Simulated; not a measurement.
# The crystal structure of GeS

GeS in the orthorhombic space group Cmcm, a = 3.780 Å, b = 10.417 Å and c = 3.762 Å. Cell and atoms were relaxed with LDA.

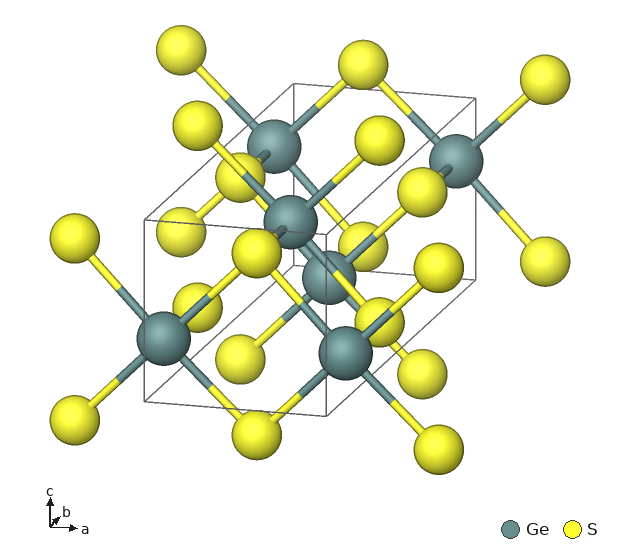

The frame is the conventional cell. Atoms beyond the cell are drawn where they complete the neighbours of those inside.

Each Ge has five S neighbours, one at 2.37 Å and four at 2.67 Å, at the corners of a distorted square pyramid. The GeS₅ square pyramids share edges and corners with one another. Each S is bound to five Ge. The bonds drawn link the atoms into layers; none run from one layer to the next.

The conventional cell holds 4 formula units in 148.2 Å³, which makes a density of 4.69 g/cm³. The run says nothing on whether this crystal structure is the stable one.

The run (cell relaxation, LDA, GeS, 4 atoms, k-mesh 10×10×10, cutoff 420 eV) took 9.4 s on 2 threads of AMD EPYC 9R45 (Zen 5), shared host.
